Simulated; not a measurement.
**CH₂Al (quartet): one geometry, many settings at distance Al1–C2 = 6.639 Å**

Aim: run CH₂Al (quartet) at one geometry under a spread of methods and options, and see what each costs and gives.

Computed with an electronic-structure code, Gaussian basis. Level: the settings change from run to run.

18 further runs of the same task are left out: 15 that didn't finish, 3 set aside as unsound or not needed.

### 1 What is computed

The geometry derives from a PBE0/def2-TZVP stationary point (not a proven minimum). One bond is set to the value named and the two fragments are kept rigid.

4 atoms, charge 0, spin multiplicity 4.

Atoms are counted from 1 here; the program's logs count them from 0.

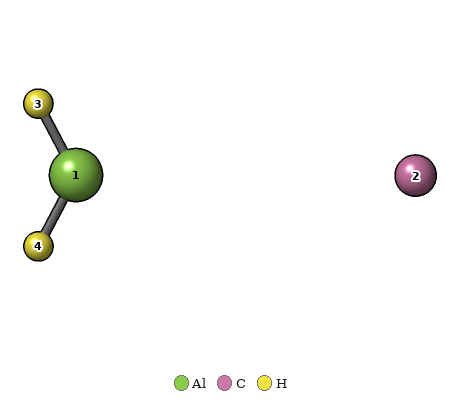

The geometry (aluminium green, carbon pink, hydrogen yellow); atoms are numbered from 1 in the order of the file.

### 2 CASCI(7,7)/6-31G

File in.yaml:

```yaml
crystal:
  periodic: [false, false, false]
  atoms:
    - {symbol: Al, position_ang: [0.000000, 0.000000, 1.908340]}
    - {symbol: C, position_ang: [0.000000, 0.000000, -4.730660]}
    - {symbol: H, position_ang: [0.000000, 1.398998, 2.643314]}
    - {symbol: H, position_ang: [0.000000, -1.398998, 2.643314]}
basis:
  gaussian: {orbitals: 6-31G}
magnetization: {spin_polarized: false, initial_magnetization: 3}
correlation: {active_space: {window: {electrons: 7, orbitals: 7}, fixed_orbitals: true, states: [{multiplicity: 4, weights: [0.5, 1, 0.5, 0.5]}, {multiplicity: 6, weights: [1]}], root: 3}}
accuracy: high
output: {forces: true}
```

The run is started by

```sh
dft run in.yaml --threads 1 --pin off --events-out ev --progress --plain --max-ram 2393MiB
```

Log:

```text
Functional definition: HF
  name "HF"
  cite "Fock, Z. Phys. 61, 126 (1930) doi:10.1007/BF01340294"
  parent pbe
  exchange = exact_x
  correlation = 0
547 factors; integrals over basis functions are off by at most 1.5e-8 eV
mean field evaluation 1: about -7636.3577 eV, gradient 8.6e0 eV
mean field evaluation 2: about -7636.3606 eV, gradient 8.6e0 eV
mean field evaluation 4: about -7637.2725 eV, gradient 6.7e-1 eV
mean field evaluation 8: about -7637.2776 eV, gradient 1.3e-3 eV
mean field evaluation 16: about -7637.2777 eV, gradient 3.6e-3 eV
mean field evaluation 32: about -7637.2782 eV, gradient 1.6e-7 eV
mean field evaluation 64: about -7637.2785 eV, gradient 8.1e-4 eV
mean field evaluation 96: about -7637.2783 eV, gradient 3.0e-3 eV
mean field evaluation 128: about -7637.2728 eV, gradient 6.2e-1 eV
mean field -7637.27823657 eV, -280.6647984609 hartree, gradient 8.2e-9 eV, S^2 3.750000; 13 other end points of the search recorded, 0 dependent functions left out
reference -7637.27823657 eV, -280.6647984609 hartree; 12, 9 occupied and 14, 17 virtual orbitals, 547 factors
state -7637.31683118 eV, -280.6662167866 hartree
state -7636.61480348 eV, -280.6404177443 hartree
state -7636.61420211 eV, -280.6403956445 hartree
state -7635.36091701 eV, -280.5943382665 hartree
state -7631.84972290 eV, -280.4653042631 hartree
the calculation of the forces begins
Total energy: -7635.36091701 eV, -280.5943382665 hartree
Atom 0 at     0.000000     0.000000     1.908340 Å, force    -0.000000    -0.000000     1.572642 eV/Å
Atom 1 at     0.000000     0.000000    -4.730660 Å, force    -0.000000    -0.000000    -0.003898 eV/Å
Atom 2 at     0.000000     1.398998     2.643314 Å, force     0.000000     0.618700    -0.784372 eV/Å
Atom 3 at     0.000000    -1.398998     2.643314 Å, force     0.000000    -0.618700    -0.784372 eV/Å
Dipole moment:     0.000000    -0.000000    -0.416741 e Å
```

Run time: 1.7 s. Hardware: 1 thread of Arm Neoverse N1, shared host.

From the report: 112 determinants; active occupations (of the averaged states) 1.99, 1.71, 0.86, 0.86, 0.71, 0.43, 0.43.

### 3 NEVPT2(7,5)/6-31G

File in.yaml:

```yaml
crystal:
  periodic: [false, false, false]
  atoms:
    - {symbol: Al, position_ang: [0.000000, 0.000000, 1.908340]}
    - {symbol: C, position_ang: [0.000000, 0.000000, -4.730660]}
    - {symbol: H, position_ang: [0.000000, 1.398998, 2.643314]}
    - {symbol: H, position_ang: [0.000000, -1.398998, 2.643314]}
basis:
  gaussian: {orbitals: 6-31G, point_charges: [{charge: -0.50, position_ang: [4.087, -0.014, -0.238]}]}
magnetization: {spin_polarized: false, initial_magnetization: 3}
correlation: {method: sc_nevpt2, electrons: outside_noble_gas, active_space: {window: {electrons: 7, orbitals: 5}, states: [{multiplicity: 4, weights: [1, 0.5, 0.5]}], root: 2}}
output: {forces: true}
```

The command is unchanged.

Log, shortened:

```text
Functional definition: HF
  name "HF"
  cite "Fock, Z. Phys. 61, 126 (1930) doi:10.1007/BF01340294"
  parent pbe
[...]
536 factors; integrals over basis functions are off by at most 4.7e-8 eV
[...]
mean field -7637.38714298 eV, -280.6688006974 hartree, gradient 1.3e-8 eV, S^2 3.750000; 8 other end points of the search recorded, 0 dependent functions left out
reference -7637.38714298 eV, -280.6688006974 hartree; 12, 9 occupied and 14, 17 virtual orbitals, 536 factors
state -7637.35557369 eV, -280.6676405477 hartree
state -7631.01118660 eV, -280.4344886226 hartree
state -7628.46792539 eV, -280.3410254966 hartree
state -7637.35557369 eV, -280.6676405477 hartree; corrected -7638.69975593 eV, -280.7170383336 hartree
state -7631.01118660 eV, -280.4344886226 hartree; corrected -7633.13828108 eV, -280.5126579028 hartree
state -7628.46792539 eV, -280.3410254966 hartree; corrected -7629.74254601 eV, -280.3878669405 hartree
[...]
state -7628.09573858 eV, -280.3273478837 hartree; corrected -7630.15905071 eV, -280.4031732060 hartree
state -7637.29727066 eV, -280.6654979508 hartree; corrected -7638.67958553 eV, -280.7162970854 hartree
state -7631.12744821 eV, -280.4387611578 hartree; corrected -7633.08325662 eV, -280.5106357909 hartree
state -7628.09573858 eV, -280.3273478837 hartree; corrected -7630.15905071 eV, -280.4031732060 hartree
[...]
WARN: the results are in doubt because another end's mean lies 0.093 eV lower, and its corrected mean 0.080 eV higher
Total energy: -7630.15905071 eV, -280.4031732060 hartree
Atom 0 at     0.000000     0.000000     1.908340 Å, force    -0.601171    -0.001967    -5.620463 eV/Å
Atom 1 at     0.000000     0.000000    -4.730660 Å, force     0.002023    -0.000008     0.009977 eV/Å
Atom 2 at     0.000000     1.398998     2.643314 Å, force     0.285440     2.486887     2.764037 eV/Å
Atom 3 at     0.000000    -1.398998     2.643314 Å, force     0.285076    -2.484939     2.762174 eV/Å
Dipole moment:     0.220886    -0.000335     0.883251 e Å
In doubt: another end's mean lies 0.093 eV lower, and its corrected mean 0.080 eV higher
```

Run time: 2.5 s. Hardware: 1 thread of Arm Neoverse N1, shared host.

From the report: 10 determinants; active occupations (of the averaged states) 1.75, 1.75, 1.50, 1.00, 1.00. The program marks this result as in doubt; its last lines say why.

### 4 CCSD(T) on UHF/6-31G

File in.yaml:

```yaml
crystal:
  periodic: [false, false, false]
  atoms:
    - {symbol: Al, position_ang: [0.000000, 0.000000, 1.908340]}
    - {symbol: C, position_ang: [0.000000, 0.000000, -4.730660]}
    - {symbol: H, position_ang: [0.000000, 1.398998, 2.643314]}
    - {symbol: H, position_ang: [0.000000, -1.398998, 2.643314]}
basis:
  gaussian: {orbitals: 6-31G}
magnetization: {spin_polarized: true, initial_magnetization: 3}
correlation: {method: ccsd_t, electrons: valence}
scf: {lower_state_search: off}
```

Launched as before.

Log, shortened:

```text
Functional definition: HF
  name "HF"
  cite "Fock, Z. Phys. 61, 126 (1930) doi:10.1007/BF01340294"
  parent pbe
[...]
329 factors; integrals over basis functions are off by at most 1.5e-4 eV
[...]
mean field -7637.31137286 eV, -280.6660161969 hartree, gradient 4.8e-6 eV, S^2 3.753035; 0 other end points of the search recorded, 0 dependent functions left out
6 core orbitals not correlated: weight in the atoms' cores, before any rotation towards them, 1.000 or more for the frozen orbitals, at most 0.000 for the correlated occupied ones
reference -7637.31137286 eV, -280.6660161969 hartree; 6, 3 occupied and 14, 17 virtual orbitals, 329 factors
second order -1.44822136 eV of doubles, -0.00000000 eV of singles
cycle   1  -1.90139327 eV  change   -4.5e-1 eV  update   6.2e-2
[...]
cycle  10  -2.19758403 eV  change    1.4e-6 eV  update   2.0e-6
perturbative correction -0.02365293 eV, -0.0008692292 hartree
Total energy: -7639.53260982 eV, -280.7476451497 hartree
Checks for a lower state left out: stability, starts, cluster_reference, orbital_swaps, neighbouring_geometries, increment
```

Run time: 0.51 s. Hardware: 1 thread of Arm Neoverse N1, shared host.

From the report: ⟨S²⟩ of the determinant 3.753 (pure quartet: 3.75); correlation -2.2212 eV; T1 0.009; largest double amplitude 0.13.

### 5 CCSD(T) on ROHF/6-31G

Edit in.yaml of step 4 so:

```diff
@@ -9,4 +9,4 @@
   gaussian: {orbitals: 6-31G}
-magnetization: {spin_polarized: true, initial_magnetization: 3}
+magnetization: {spin_polarized: false, initial_magnetization: 3}
 correlation: {method: ccsd_t, electrons: valence}
-scf: {lower_state_search: off}
+scf: {lower_state_search: full}
```

Same command.

Log, shortened:

```text
Functional definition: HF
  name "HF"
  cite "Fock, Z. Phys. 61, 126 (1930) doi:10.1007/BF01340294"
  parent pbe
[...]
329 factors; integrals over basis functions are off by at most 1.5e-4 eV
[...]
mean field -7637.27815487 eV, -280.6647954582 hartree, gradient 1.1e-10 eV, S^2 3.750000; 22 other end points of the search recorded, 0 dependent functions left out
[...]
determinant -7637.27815487 eV, -280.6647954582 hartree, with singles and doubles -7639.50912677 eV, -280.7467821634 hartree
determinant -7637.27753733 eV, -280.6647727641 hartree, with singles and doubles -7639.50795629 eV, -280.7467391493 hartree
determinant -7637.27686342 eV, -280.6647479986 hartree, with singles and doubles -7639.50733470 eV, -280.7467163063 hartree
determinant -7635.55113084 eV, -280.6013284961 hartree, with singles and doubles -7638.06961430 eV, -280.6938810561 hartree
[...]
determinant -7635.53991533 eV, -280.6009163337 hartree, with singles and doubles -7638.05998072 eV, -280.6935270283 hartree
determinant -7637.27815487 eV, -280.6647954582 hartree, with singles and doubles -7639.50930560 eV, -280.7467887354 hartree
determinant -7637.27753733 eV, -280.6647727641 hartree, with singles and doubles -7639.50813151 eV, -280.7467455885 hartree
determinant -7637.27686342 eV, -280.6647479986 hartree, with singles and doubles -7639.50751837 eV, -280.7467230560 hartree
6 core orbitals not correlated: weight in the atoms' cores, before any rotation towards them, 1.000 or more for the frozen orbitals, at most 0.000 for the correlated occupied ones
reference -7637.27815487 eV, -280.6647954582 hartree; 6, 3 occupied and 14, 17 virtual orbitals, 329 factors
second order -1.45183417 eV of doubles, -0.02052435 eV of singles
cycle   1  -2.23114810 eV  change    2.6e-6 eV  update   2.5e-6
perturbative correction -0.02378258 eV, -0.0008739936 hartree
Total energy: -7639.53308554 eV, -280.7476626322 hartree
```

Wall time 3.3 s (1 thread of Arm Neoverse N1, shared host).

From the report: correlation -2.2549 eV; T1 0.012; largest double amplitude 0.13.

### 6 BCCD/6-31G

Edit in.yaml of step 5 so:

```diff
@@ -9,4 +9,6 @@
   gaussian: {orbitals: 6-31G}
-magnetization: {spin_polarized: false, initial_magnetization: 3}
-correlation: {method: ccsd_t, electrons: valence}
-scf: {lower_state_search: full}
+magnetization: {spin_polarized: true, initial_magnetization: 3}
+hamiltonian: {xc: {name: PBE0}}
+correlation: {method: bccd, electrons: outside_noble_gas}
+scf: {lower_state_search: light}
+output: {forces: true}
```

Launched as before.

Log, shortened:

```text
Functional definition: PBE0
  name "PBE0"
  cite "Adamo & Barone, J. Chem. Phys. 110, 6158 (1999) doi:10.1063/1.478522"
  cite "Perdew, Burke & Ernzerhof, Phys. Rev. Lett. 77, 3865 (1996) doi:10.1103/PhysRevLett.77.3865"
  parent pbe
[...]
329 factors; integrals over basis functions are off by at most 1.5e-4 eV
[...]
mean field -7651.79741166 eV, -281.1983683038 hartree, gradient 2.2e-6 eV, S^2 3.751035; 6 other end points of the search recorded, 0 dependent functions left out
6 core orbitals not correlated: weight in the atoms' cores, before any rotation towards them, 1.000 or more for the frozen orbitals, at most 0.000 for the correlated occupied ones
reference -7637.18072251 eV, -280.6612148851 hartree; 6, 3 occupied and 14, 17 virtual orbitals, 329 factors
second order -1.49652171 eV of doubles, -0.06728696 eV of singles
cycle   1  -2.01090565 eV  change   -4.5e-1 eV  update   5.9e-2
[...]
cycle   5  -2.28933366 eV  change   5.0e-10 eV  update  7.4e-10
[...]
Total energy: -7639.47005616 eV, -280.7453463452 hartree
Atom 0 at     0.000000     0.000000     1.908340 Å, force     0.000000    -0.000000    -0.962376 eV/Å
Atom 1 at     0.000000     0.000000    -4.730660 Å, force     0.000000    -0.000000     0.001603 eV/Å
Atom 2 at     0.000000     1.398998     2.643314 Å, force    -0.000000     0.587215     0.480386 eV/Å
Atom 3 at     0.000000    -1.398998     2.643314 Å, force    -0.000000    -0.587215     0.480386 eV/Å
Dipole moment:    -0.000000    -0.000000    -0.043954 e Å
```

Wall time 7.5 s (1 thread of Arm Neoverse N1, shared host).

From the report: ⟨S²⟩ of the determinant 3.751 (pure quartet: 3.75); correlation -2.2893 eV; largest double amplitude 0.13.

(Continued in part 2 of 2.)
